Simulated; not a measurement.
**SiH4 (triplet): one geometry, many settings at scale of all distances = 1.519**

What do other methods and options give for SiH4 (triplet) at this geometry, and how long do they take?

Program: an electronic-structure code, Gaussian basis. Level of theory: the settings change from run to run. These are calculated values, not measurements.

14 further runs of the same task are left out: 12 that didn't finish, 2 set aside as unsound or not needed.

### Step 1. What is computed

The geometry derives from a PBE0/def2-TZVP stationary point (not a proven minimum). All distances are scaled together.

5 atoms, charge 0, spin multiplicity 3.

Atoms are counted from 1 here; the program's logs count them from 0.

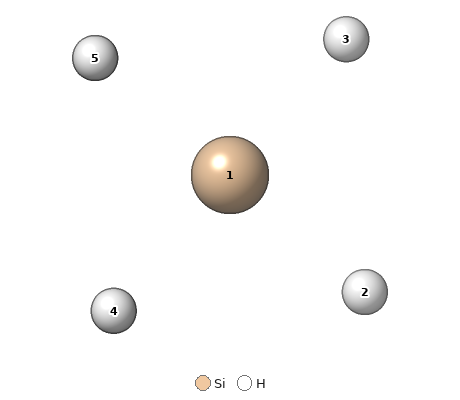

The structure; silicon light orange, hydrogen white; atoms are numbered from 1 in the order of the file.

### Step 2. BCCD(T) on UHF/STO-3G

Input file in.yaml:

```yaml
crystal:
  periodic: [false, false, false]
  atoms:
    - {symbol: Si, position_ang: [0.000000, 0.000000, 0.000000]}
    - {symbol: H, position_ang: [-0.017506, 1.648277, 1.636838]}
    - {symbol: H, position_ang: [-0.025059, -1.636923, 1.648095]}
    - {symbol: H, position_ang: [0.025059, 1.636923, -1.648095]}
    - {symbol: H, position_ang: [0.017506, -1.648277, -1.636838]}
basis:
  gaussian: {orbitals: STO-3G}
magnetization: {spin_polarized: true, initial_magnetization: 2}
correlation: {method: bccd_t, electrons: all, diis_vectors: 2}
accuracy: high
output: {forces: true}
```

Launch:

```bash
$ dft run in.yaml --threads 1 --pin off --events-out ev --progress --plain --max-ram 2393MiB
```

The log of the run (excerpt; [...] marks lines left out):

```text
Functional definition: HF
  name "HF"
  cite "Fock, Z. Phys. 61, 126 (1930) doi:10.1007/BF01340294"
  parent pbe
[...]
198 factors; integrals over basis functions are off by at most 9.6e-9 eV
[...]
mean field -7820.75125134 eV, -287.4073073912 hartree, gradient 1.4e-8 eV, S^2 3.141919; 16 other end points of the search recorded, 0 dependent functions left out
determinant -7820.75125134 eV, -287.4073073912 hartree, with singles and doubles -7822.50305972 eV, -287.4716851617 hartree
determinant -7819.87749236 eV, -287.3751973408 hartree, with singles and doubles -7820.94925240 eV, -287.4145837957 hartree
determinant -7819.58515585 eV, -287.3644541721 hartree, with singles and doubles -7820.64733901 eV, -287.4034886834 hartree
determinant -7819.41849946 eV, -287.3583296630 hartree, with singles and doubles -7821.98862817 eV, -287.4527801508 hartree
determinant -7819.11076021 eV, -287.3470204540 hartree, with singles and doubles -7820.66687366 eV, -287.4042065687 hartree
determinant -7818.75322442 eV, -287.3338812563 hartree, with singles and doubles -7820.69002918 eV, -287.4050575184 hartree
determinant -7818.68877528 eV, -287.3315127939 hartree, with singles and doubles -7820.05854709 eV, -287.3818509796 hartree
determinant -7818.32806373 eV, -287.3182568891 hartree, with singles and doubles -7819.32270236 eV, -287.3548091844 hartree
[...]
determinant -7819.58515585 eV, -287.3644541721 hartree, with singles and doubles -7820.73987310 eV, -287.4068892485 hartree
determinant -7819.41849946 eV, -287.3583296630 hartree, with singles and doubles -7822.58730333 eV, -287.4747810571 hartree
determinant -7819.11076021 eV, -287.3470204540 hartree, with singles and doubles -7820.90125631 eV, -287.4128199722 hartree
determinant -7818.75322442 eV, -287.3338812563 hartree, with singles and doubles -7822.32891995 eV, -287.4652856433 hartree
determinant -7818.68877528 eV, -287.3315127939 hartree, with singles and doubles -7820.51202841 eV, -287.3985161106 hartree
determinant -7818.32806373 eV, -287.3182568891 hartree, with singles and doubles -7819.35131931 eV, -287.3558608381 hartree
reference -7820.75125134 eV, -287.4073073912 hartree; 10, 8 occupied and 3, 5 virtual orbitals, 198 factors
second order -0.50124984 eV of doubles, -0.00000000 eV of singles
cycle   1  -1.93854707 eV  change   -1.7e-1 eV  update   4.9e-2
[...]
cycle  38  -1.80052538 eV  change   2.8e-10 eV  update  1.8e-10
perturbative correction -0.02262326 eV, -0.0008313895 hartree
[...]
Total energy: -7822.57439999 eV, -287.4743068681 hartree
Atom 0 at     0.000000     0.000000     0.000000 Å, force     0.000000    -0.000000    -0.000000 eV/Å
Atom 1 at    -0.017506     1.648277     1.636838 Å, force     0.012725    -1.198092    -1.189777 eV/Å
Atom 2 at    -0.025059    -1.636923     1.648095 Å, force     0.018215     1.189839    -1.197959 eV/Å
Atom 3 at     0.025059     1.636923    -1.648095 Å, force    -0.018215    -1.189839     1.197959 eV/Å
Atom 4 at     0.017506    -1.648277    -1.636838 Å, force    -0.012725     1.198092     1.189777 eV/Å
Dipole moment:    -0.000000     0.000000     0.000000 e Å
```

Run time: 2.3 s. Hardware: 1 thread of Arm Neoverse V1, shared host.

From the report: ⟨S²⟩ of the determinant 3.142 (pure triplet: 2.00); correlation -1.8231 eV; largest double amplitude 0.21. The determinant is far from a pure spin state, so its energy mixes those of several spin states (harmless only where they are near-degenerate, as at dissociation).

### Step 3. BCCD on UHF/6-31G

in.yaml: that of step 2 with these lines changed.

```diff
@@ -9,6 +9,6 @@
 basis:
-  gaussian: {orbitals: STO-3G}
+  gaussian: {orbitals: 6-31G, fitting: {mean_field: def2-universal-jkfit}}
 magnetization: {spin_polarized: true, initial_magnetization: 2}
-correlation: {method: bccd_t, electrons: all, diis_vectors: 2}
-accuracy: high
-output: {forces: true}
+hamiltonian: {pseudopotentials: {relativity: none}}
+correlation: {method: bccd, electrons: outside_noble_gas, diis_vectors: 12}
+scf: {omitted_lower_state_checks: [cluster_reference]}
```

Launched as before.

The log of the run (excerpt; [...] marks lines left out):

```text
Functional definition: HF
  name "HF"
  cite "Fock, Z. Phys. 61, 126 (1930) doi:10.1007/BF01340294"
  parent pbe
[...]
200 factors; integrals over basis functions are off by at most 1.4e-1 eV
[...]
mean field -7914.94488924 eV, -290.8688597371 hartree, gradient 4.1e-7 eV, S^2 2.811995; 7 other end points of the search recorded, 0 dependent functions left out
5 core orbitals not correlated: weight in the atoms' cores, before any rotation towards them, 1.000 or more for the frozen orbitals, at most 0.000 for the correlated occupied ones
reference -7914.94488924 eV, -290.8688597371 hartree; 5, 3 occupied and 11, 13 virtual orbitals, 200 factors
second order -0.91538623 eV of doubles, -0.00000000 eV of singles
cycle   1  -1.29075328 eV  change   -3.8e-1 eV  update   8.4e-2
[...]
cycle  13  -2.12122017 eV  change    6.3e-6 eV  update   5.2e-6
Total energy: -7917.06610940 eV, -290.9468131404 hartree
Checks for a lower state left out: cluster_reference
```

It took 0.54 s on 1 thread of Arm Neoverse V1, shared host.

From the report: ⟨S²⟩ of the determinant 2.812 (pure triplet: 2.00); correlation -2.1212 eV; largest double amplitude 0.15. The determinant is far from a pure spin state, so its energy mixes those of several spin states (harmless only where they are near-degenerate, as at dissociation).

### Step 4. MRCISD+Q(8,7)/def2-mTZVP

Input file in.yaml:

```yaml
crystal:
  periodic: [false, false, false]
  atoms:
    - {symbol: Si, position_ang: [0.000000, 0.000000, 0.000000]}
    - {symbol: H, position_ang: [-0.017506, 1.648277, 1.636838]}
    - {symbol: H, position_ang: [-0.025059, -1.636923, 1.648095]}
    - {symbol: H, position_ang: [0.025059, 1.636923, -1.648095]}
    - {symbol: H, position_ang: [0.017506, -1.648277, -1.636838]}
basis:
  gaussian: {orbitals: def2-mTZVP}
magnetization: {spin_polarized: false, initial_magnetization: 2}
correlation: {method: fic_mrcisd_q, electrons: outside_noble_gas, active_space: {window: {electrons: 8, orbitals: 7}}}
accuracy: high
```

The command is unchanged.

The log of the run (excerpt; [...] marks lines left out):

```text
Functional definition: HF
  name "HF"
  cite "Fock, Z. Phys. 61, 126 (1930) doi:10.1007/BF01340294"
  parent pbe
[...]
643 factors; integrals over basis functions are off by at most 3.1e-9 eV
[...]
mean field -7914.19607435 eV, -290.8413412975 hartree, gradient 6.5e-8 eV, S^2 2.000000; 3 other end points of the search recorded, 0 dependent functions left out
reference -7913.25123975 eV, -290.8066192663 hartree; 10, 8 occupied and 24, 26 virtual orbitals, 643 factors
state -7916.96258805 eV, -290.9430088008 hartree
contracted CI cycle   1: correlation 0.00000000 eV, 0.0000000000 hartree, residual 8.52e0 eV
contracted CI cycle   2: correlation -1.61337485 eV, -0.0592904320 hartree, residual 2.22e0 eV
contracted CI cycle   3: correlation -1.73241772 eV, -0.0636651769 hartree, residual 7.96e-1 eV
contracted CI cycle   4: correlation -1.74937920 eV, -0.0642884998 hartree, residual 3.30e-1 eV
[...]
contracted CI cycle   6: correlation -1.75165277 eV, -0.0643720520 hartree, residual 2.99e-2 eV
contracted CI cycle   7: correlation -1.75166856 eV, -0.0643726323 hartree, residual 9.16e-3 eV
contracted CI cycle   8: correlation -1.75167041 eV, -0.0643727002 hartree, residual 3.44e-3 eV
contracted CI cycle   9: correlation -1.75167064 eV, -0.0643727088 hartree, residual 1.24e-3 eV
contracted CI cycle  10: correlation -1.75167067 eV, -0.0643727098 hartree, residual 4.00e-4 eV
contracted CI cycle  11: correlation -1.75167067 eV, -0.0643727099 hartree, residual 1.19e-4 eV
contracted CI cycle  12: correlation -1.75167067 eV, -0.0643727099 hartree, residual 3.29e-5 eV
contracted CI cycle  13: correlation -1.75167067 eV, -0.0643727099 hartree, residual 8.08e-6 eV
contracted CI cycle  14: correlation -1.75167067 eV, -0.0643727099 hartree, residual 1.99e-6 eV
state -7916.96258805 eV, -290.9430088008 hartree; corrected -7918.81441707 eV, -291.0110622621 hartree
Total energy: -7918.81441707 eV, -291.0110622621 hartree
```

It took 3.2 s on 1 thread of Arm Neoverse V1, shared host.

From the report: 321 determinants; active occupations 1.99, 1.83, 1.83, 1.02, 0.98, 0.17, 0.17.

### Step 5. CCSD(T)/6-31G

in.yaml: that of step 4 with these lines changed.

```diff
@@ -9,5 +9,5 @@
 basis:
-  gaussian: {orbitals: def2-mTZVP}
+  gaussian: {orbitals: 6-31G, point_charges: [{charge: 1.00, position_ang: [4.472, 0.405, 0.138]}]}
 magnetization: {spin_polarized: false, initial_magnetization: 2}
-correlation: {method: fic_mrcisd_q, electrons: outside_noble_gas, active_space: {window: {electrons: 8, orbitals: 7}}}
-accuracy: high
+hamiltonian: {xc: {name: PBE}, pseudopotentials: {relativity: scalar}}
+correlation: {method: ccsd_t, electrons: outside_noble_gas}
```

The command is unchanged.

The log of the run (excerpt; [...] marks lines left out):

```text
Functional definition: PBE
  name "PBE"
  cite "Perdew, Burke & Ernzerhof, Phys. Rev. Lett. 77, 3865 (1996) doi:10.1103/PhysRevLett.77.3865"
  parent pbe
[...]
271 factors; integrals over basis functions are off by at most 1.1e-4 eV
[...]
mean field -7942.01289145 eV, -291.8635904712 hartree, gradient 2.5e-6 eV, S^2 2.000000; 12 other end points of the search recorded, 0 dependent functions left out
[...]
unrestricted determinant -7929.63621830 eV, -291.4087561219 hartree, S^2 2.8370
5 core orbitals not correlated: weight in the atoms' cores, before any rotation towards them, 1.000 or more for the frozen orbitals, at most 0.000 for the correlated occupied ones
reference -7926.70819171 eV, -291.3011531295 hartree; 5, 3 occupied and 11, 13 virtual orbitals, 271 factors
second order -2.64556567 eV of doubles, -1.01535618 eV of singles
cycle   1  -4.39471488 eV  change   -6.9e-1 eV  update   1.2e-1
[...]
cycle  17  -4.97041439 eV  change   -8.5e-6 eV  update   9.1e-6
perturbative correction -0.08367164 eV, -0.0030748759 hartree
Total energy: -7931.76227773 eV, -291.4868873652 hartree
Relativity: scalar
```

It took 2.9 s on 1 thread of Arm Neoverse V1, shared host.

From the report: correlation -5.0541 eV; T1 0.081; largest double amplitude 0.13. The orbitals are Kohn-Sham ones, so correlation energy and T1 don't compare with those on Hartree-Fock orbitals.

### Step 6. CCSD(T)/6-31G

Input file in.yaml:

```yaml
crystal:
  periodic: [false, false, false]
  atoms:
    - {symbol: Si, position_ang: [0.000000, 0.000000, 0.000000]}
    - {symbol: H, position_ang: [-0.017506, 1.648277, 1.636838]}
    - {symbol: H, position_ang: [-0.025059, -1.636923, 1.648095]}
    - {symbol: H, position_ang: [0.025059, 1.636923, -1.648095]}
    - {symbol: H, position_ang: [0.017506, -1.648277, -1.636838]}
basis:
  gaussian: {orbitals: 6-31G}
magnetization: {spin_polarized: true, initial_magnetization: 2}
hamiltonian: {xc: {name: PBE}}
correlation: {method: ccsd_t, electrons: outside_noble_gas}
scf: {omitted_lower_state_checks: [cluster_reference]}
```

Same command.

The log of the run (excerpt; [...] marks lines left out):

```text
Functional definition: PBE
  name "PBE"
  cite "Perdew, Burke & Ernzerhof, Phys. Rev. Lett. 77, 3865 (1996) doi:10.1103/PhysRevLett.77.3865"
  parent pbe
[...]
268 factors; integrals over basis functions are off by at most 1.6e-4 eV
[...]
mean field -7927.59088591 eV, -291.3335915431 hartree, gradient 3.9e-7 eV, S^2 2.120798; 12 other end points of the search recorded, 0 dependent functions left out
5 core orbitals not correlated: weight in the atoms' cores, before any rotation towards them, 1.000 or more for the frozen orbitals, at most 0.000 for the correlated occupied ones
reference -7913.59864448 eV, -290.8193861549 hartree; 5, 3 occupied and 11, 13 virtual orbitals, 268 factors
second order -1.84946147 eV of doubles, -0.55936839 eV of singles
cycle   1  -2.92141312 eV  change   -4.9e-1 eV  update   8.9e-2
[...]
cycle  12  -3.41148335 eV  change    2.6e-6 eV  update   7.4e-6
perturbative correction -0.06286240 eV, -0.0023101507 hartree
Total energy: -7917.07299024 eV, -290.9470660064 hartree
Checks for a lower state left out: cluster_reference
```

Wall time 3.6 s (1 thread of Arm Neoverse V1, shared host).

From the report: ⟨S²⟩ of the determinant 2.121 (pure triplet: 2.00); correlation -3.4743 eV; T1 0.022; largest double amplitude 0.15. The orbitals are Kohn-Sham ones, so correlation energy and T1 don't compare with those on Hartree-Fock orbitals.

(Part 1 of 2 ends here.)
